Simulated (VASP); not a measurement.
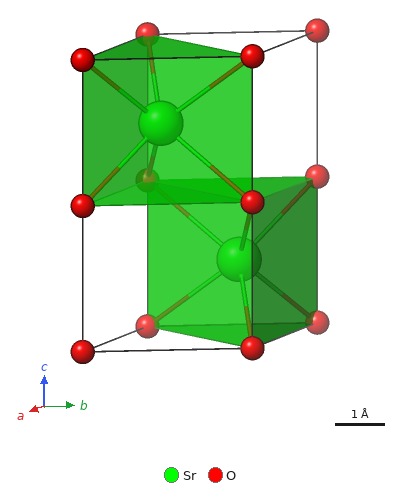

**Figure 1.** The structure as given in the input (polyhedral view of the cell of the calculation, seen slightly off an axis; polyhedra are completed across the faces of the cell).

Single-point calculation, with input and output: SrO

- system: SrO (4 atoms in the cell)
- method: DFT, plane waves, PAW, settings varied from a PBE run (VASP 6.6.1)

The structure derives from a Materials Project entry. The geometry comes from this level: r2SCAN (a point of a series of strains).

INCAR
```
ENCUT = 520.000000
EDIFF = 1.00e-07
GGA = PE
PREC = Accurate
IBRION = -1
ISIF = 2
NBANDS = 24
NELM = 120
NSW = 0
LASPH = .TRUE.
LCHARG = .FALSE.
LWAVE = .FALSE.
LREAL = .FALSE.
ISMEAR = -5
SIGMA = 0.2
```

KPOINTS
```
KPOINTS created by Atomic Simulation Environment
0
Gamma
12 12 4
0 0 0
```

POSCAR
```
Sr O
 1.0000000000000000
     3.5471277480365542    0.0000000000000000    0.0000000000000000
    -1.7735638740182771    3.0719027402683432    0.0000000000000000
     0.0000000000000000    0.0000000000000000    6.1257710860000003
 Sr  O
   2   2
Cartesian
 -0.0000000000000001  2.0479351601788958  1.5314427715000001
  1.7735638740182771  1.0239675800894477  4.5943283145000002
  0.0000000000000000  0.0000000000000000  0.0000000000000000
  0.0000000000000000  0.0000000000000000  3.0628855430000002
```

Command:
```bash
mpirun -np 1 vasp_std
```

OSZICAR
```
N       E                     dE             d eps       ncg     rms          rms(c)
DAV:   1     0.172564065409E+03    0.17256E+03   -0.16305E+04  2736   0.128E+03
DAV:   2    -0.180667706292E+02   -0.19063E+03   -0.17866E+03  3888   0.285E+02
DAV:   3    -0.281492135081E+02   -0.10082E+02   -0.10011E+02  4184   0.580E+01
DAV:   4    -0.283953910894E+02   -0.24618E+00   -0.24609E+00  3688   0.717E+00
DAV:   5    -0.283973502143E+02   -0.19591E-02   -0.19591E-02  3744   0.714E-01    0.236E+01
DAV:   6    -0.238940826658E+02    0.45033E+01   -0.19435E+01  2992   0.248E+01    0.280E+01
DAV:   7    -0.237848378433E+02    0.10924E+00   -0.15215E+00  3984   0.660E+00    0.185E+01
DAV:   8    -0.237249428074E+02    0.59895E-01   -0.64124E-01  2792   0.524E+00    0.223E+00
DAV:   9    -0.237073322890E+02    0.17611E-01   -0.81218E-02  3896   0.192E+00    0.505E-01
DAV:  10    -0.237098189825E+02   -0.24867E-02   -0.82296E-03  3432   0.524E-01    0.214E-01
DAV:  11    -0.237103136386E+02   -0.49466E-03   -0.16728E-03  3160   0.233E-01    0.421E-02
DAV:  12    -0.237103987869E+02   -0.85148E-04   -0.19384E-04  3808   0.756E-02    0.517E-02
DAV:  13    -0.237103945225E+02    0.42644E-05   -0.24281E-05  3168   0.346E-02    0.970E-03
DAV:  14    -0.237103952919E+02   -0.76944E-06   -0.32012E-06  3704   0.101E-02    0.334E-03
DAV:  15    -0.237103949878E+02    0.30415E-06   -0.34405E-07  2888   0.383E-03    0.102E-03
DAV:  16    -0.237103948779E+02    0.10991E-06   -0.37125E-08  2160   0.134E-03    0.167E-04
DAV:  17    -0.237103948625E+02    0.15336E-07   -0.12660E-08  1752   0.632E-04
   1 F= -.23710395E+02 E0= -.23710395E+02  d E =0.000000E+00
```

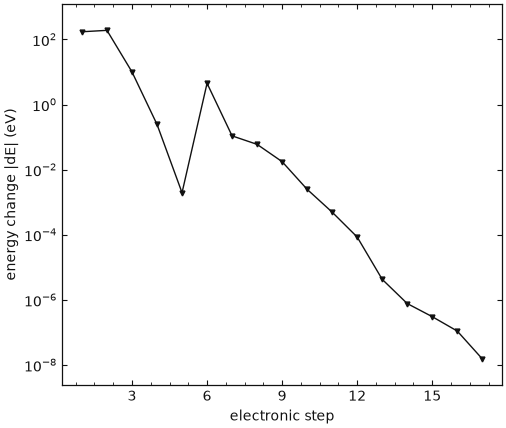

**Figure 2.** Convergence of the self-consistent field: energy change |dE| against the electronic step. It takes 17 electronic steps. The density is held fixed in the first few steps, and dE rises again when its update begins.

Parts of OUTCAR
```
k-points           NKPTS =     57   k-points in BZ     NKDIM =     57   number of bands    NBANDS=     24

   NELECT =      32.0000    total number of electrons

   dimension x,y,z NGX =    28 NGY =   28 NGZ =   48
   dimension x,y,z NGXF=    56 NGYF=   56 NGZF=   96

  energy-cutoff  :      520.00
  volume of cell :       66.75
      direct lattice vectors                 reciprocal lattice vectors
     3.547127748  0.000000000  0.000000000     0.281918237  0.162765570  0.000000000
    -1.773563874  3.071902740  0.000000000     0.000000000  0.325531140  0.000000000
     0.000000000  0.000000000  6.125771086     0.000000000  0.000000000  0.163244755

 k-points in reciprocal lattice and weights: KPOINTS created by Atomic Simulation Env
   0.00000000  0.00000000  0.00000000       0.002
   0.08333333 -0.00000000  0.00000000       0.010
   0.16666667  0.00000000  0.00000000       0.010
   0.25000000 -0.00000000  0.00000000       0.010
   0.33333333 -0.00000000  0.00000000       0.010
   0.41666667 -0.00000000  0.00000000       0.010
   0.50000000 -0.00000000  0.00000000       0.005
   0.08333333  0.08333333  0.00000000       0.010
   0.16666667  0.08333333  0.00000000       0.021
   0.25000000  0.08333333  0.00000000       0.021
   0.33333333  0.08333333  0.00000000       0.021
   0.41666667  0.08333333  0.00000000       0.021
   0.16666667  0.16666667  0.00000000       0.010
   0.25000000  0.16666667  0.00000000       0.021
   0.33333333  0.16666667  0.00000000       0.021
   0.41666667  0.16666667  0.00000000       0.010
   0.25000000  0.25000000  0.00000000       0.010
   0.33333333  0.25000000  0.00000000       0.021
   0.33333333  0.33333333  0.00000000       0.003
   0.00000000  0.00000000  0.25000000       0.003
   0.08333333 -0.00000000  0.25000000       0.021
   0.16666667  0.00000000  0.25000000       0.021
   0.25000000 -0.00000000  0.25000000       0.021
   0.33333333 -0.00000000  0.25000000       0.021
   0.41666667 -0.00000000  0.25000000       0.021
   0.50000000 -0.00000000  0.25000000       0.010
   0.08333333  0.08333333  0.25000000       0.021
   0.16666667  0.08333333  0.25000000       0.042
   0.25000000  0.08333333  0.25000000       0.042
   0.33333333  0.08333333  0.25000000       0.042
   0.41666667  0.08333333  0.25000000       0.042
   0.16666667  0.16666667  0.25000000       0.021
   0.25000000  0.16666667  0.25000000       0.042
   0.33333333  0.16666667  0.25000000       0.042
   0.41666667  0.16666667  0.25000000       0.021
   0.25000000  0.25000000  0.25000000       0.021
   0.33333333  0.25000000  0.25000000       0.042
   0.33333333  0.33333333  0.25000000       0.007
   0.00000000  0.00000000  0.50000000       0.002
   0.08333333 -0.00000000  0.50000000       0.010
   0.16666667  0.00000000  0.50000000       0.010
   0.25000000 -0.00000000  0.50000000       0.010
   0.33333333 -0.00000000  0.50000000       0.010
   0.41666667 -0.00000000  0.50000000       0.010
   0.50000000 -0.00000000  0.50000000       0.005
   0.08333333  0.08333333  0.50000000       0.010
   0.16666667  0.08333333  0.50000000       0.021
   0.25000000  0.08333333  0.50000000       0.021
   0.33333333  0.08333333  0.50000000       0.021
   0.41666667  0.08333333  0.50000000       0.021
   0.16666667  0.16666667  0.50000000       0.010
   0.25000000  0.16666667  0.50000000       0.021
   0.33333333  0.16666667  0.50000000       0.021
   0.41666667  0.16666667  0.50000000       0.010
   0.25000000  0.25000000  0.50000000       0.010
   0.33333333  0.25000000  0.50000000       0.021
   0.33333333  0.33333333  0.50000000       0.003

 E-fermi :   2.4227

 k-point     1 :       0.0000    0.0000    0.0000
  band No.  band energies     occupation
      1     -30.6190      2.00000
      2     -30.4961      2.00000
      3     -14.8513      2.00000
      4     -13.2846      2.00000
      5     -12.2837      2.00000
      6     -12.2837      2.00000
      7     -12.2375      2.00000
      8     -12.2234      2.00000
      9     -12.2234      2.00000
     10     -10.7631      2.00000
     11      -0.4674      2.00000
     12       1.2114      2.00000
     13       1.2114      2.00000
     14       1.4769      2.00000
     15       1.4769      2.00000
     16       2.3599      2.00000
     17       5.4841      0.00000
     18       7.3786      0.00000
     19       7.5281      0.00000
     20       8.5233      0.00000
     21       8.5233      0.00000
     22       9.6302      0.00000
     23       9.6302      0.00000
     24      10.6914      0.00000

 k-point     2 :       0.0833   -0.0000    0.0000
  band No.  band energies     occupation
      1     -30.6093      2.00000
      2     -30.4904      2.00000
      3     -14.7961      2.00000
      4     -13.4617      2.00000
      5     -12.3517      2.00000
      6     -12.3117      2.00000
      7     -12.2389      2.00000
      8     -12.2257      2.00000
      9     -12.0751      2.00000
     10     -10.8327      2.00000
     11      -0.3686      2.00000
     12       1.0558      2.00000
     13       1.2513      2.00000
     14       1.4254      2.00000
     15       1.4494      2.00000
     16       2.3147      2.00000
     17       5.8050      0.00000
     18       6.9084      0.00000
     19       7.6721      0.00000
     20       8.6977      0.00000
     21       9.1143      0.00000
     22       9.7114      0.00000
     23       9.7539      0.00000
     24      10.5124      0.00000

 k-point     3 :       0.1667    0.0000    0.0000
  band No.  band energies     occupation
      1     -30.5826      2.00000
      2     -30.4752      2.00000
      3     -14.6335      2.00000
      4     -13.8204      2.00000
      5     -12.5229      2.00000
      6     -12.3759      2.00000
      7     -12.2464      2.00000
      8     -12.2434      2.00000
      9     -11.8058      2.00000
     10     -11.0310      2.00000
     11      -0.1367      2.00000
     12       0.7469      2.00000
     13       1.2902      2.00000
     14       1.3544      2.00000
     15       1.3579      2.00000
     16       2.2235      2.00000
     17       6.2678      0.00000
     18       6.6131      0.00000
     19       8.0811      0.00000
     20       9.2105      0.00000
     21       9.8219      0.00000
     22      10.0342      0.00000
     23      10.0937      0.00000
     24      10.1755      0.00000

 k-point     4 :       0.2500   -0.0000    0.0000
  band No.  band energies     occupation
      1     -30.5448      2.00000
      2     -30.4552      2.00000
      3     -14.3737      2.00000
      4     -14.1915      2.00000
      5     -12.7453      2.00000
      6     -12.4530      2.00000
      7     -12.2764      2.00000
      8     -12.2733      2.00000
      9     -11.5606      2.00000
     10     -11.3230      2.00000
     11      -0.0036      2.00000
     12       0.5998      2.00000
     13       1.1174      2.00000
     14       1.1927      2.00000
     15       1.4970      2.00000
     16       2.1552      2.00000
     17       5.8597      0.00000
     18       7.4200      0.00000
     19       8.7051      0.00000
     20       9.3735      0.00000
     21       9.9731      0.00000
     22      10.0270      0.00000
     23      10.4412      0.00000
     24      10.5711      0.00000

 k-point     5 :       0.3333   -0.0000    0.0000
  band No.  band energies     occupation
      1     -30.5046      2.00000
      2     -30.4370      2.00000
      3     -14.4996      2.00000
      4     -14.0374      2.00000
      5     -12.9565      2.00000
      6     -12.5244      2.00000
      7     -12.3584      2.00000
      8     -12.3134      2.00000
      9     -11.6334      2.00000
     10     -11.3815      2.00000
     11      -0.1201      2.00000
     12       0.7405      2.00000
     13       0.9560      2.00000
     14       1.0173      2.00000
     15       1.6282      2.00000
     16       2.1232      2.00000
     17       5.6029      0.00000
     18       7.8535      0.00000
     19       8.8350      0.00000
     20       9.5136      0.00000
     21      10.3761      0.00000
     22      10.8088      0.00000
     23      11.0706      0.00000
     24      11.0910      0.00000

 [... the levels of 51 k-points are left out ...]

 k-point    57 :       0.3333    0.3333    0.5000
  band No.  band energies     occupation
      1     -30.4266      2.00000
      2     -30.4266      2.00000
      3     -14.2574      2.00000
      4     -14.2574      2.00000
      5     -13.0557      2.00000
      6     -13.0557      2.00000
      7     -12.3695      2.00000
      8     -12.3695      2.00000
      9     -11.5462      2.00000
     10     -11.5462      2.00000
     11       0.1064      2.00000
     12       0.1064      2.00000
     13       1.1775      2.00000
     14       1.1775      2.00000
     15       1.6287      2.00000
     16       1.6287      2.00000
     17       7.3702      0.00000
     18       7.3702      0.00000
     19       9.0505      0.00000
     20       9.0505      0.00000
     21      10.9336      0.00000
     22      10.9336      0.00000
     23      11.7740      0.00000
     24      11.7740      0.00000

  Total        1.2693320      1.2693320      2.2868460      0.0000000      0.0000000      0.0000000
  in kB       30.4677771     30.4677771     54.8911640      0.0000000      0.0000000      0.0000000
  external PRESSURE =      38.6089060 kB  Pullay stress =       0.0000000 kB

 POSITION                                       TOTAL-FORCE (eV/Angst)
 -----------------------------------------------------------------------------------
      0.00000      2.04794      1.53144        -0.000000      0.000000     -0.000000
      1.77356      1.02397      4.59433         0.000000      0.000000      0.000000
      0.00000      0.00000      0.00000        -0.000000      0.000000     -0.000000
      0.00000      0.00000      3.06289        -0.000000      0.000000     -0.000000
 -----------------------------------------------------------------------------------
    total drift:                                0.000000     -0.000000      0.000000

  FREE ENERGIE OF THE ION-ELECTRON SYSTEM (eV)
  ---------------------------------------------------
  free  energy   TOTEN  =       -23.7103948625 eV

  energy  without entropy=      -23.7103948625  energy(sigma->0) =      -23.71039486
```

Key numbers

| quantity | value |
| --- | --- |
| outcome | converged |
| space group (tolerance 0.01 Å) | P6₃/mmc (194) |
| electrons treated | 32 |
| free energy | −23.7104 eV |
| Fermi energy | 2.423 eV |
| band gap | 3.01 eV |
| pressure | 3.86 GPa |
| largest force (length of the vector) | under 0.001 eV/Å |
| hardware | 1 CPU thread, shared host |
| wall time | 79 s |
| peak memory | 0.23 GiB |

Remarks

Settings chosen away from the usual ones: ISMEAR = -5; SIGMA = 0.2.

Hardware: one MPI rank of Intel Xeon Platinum 8488C. The machine was shared with other jobs.
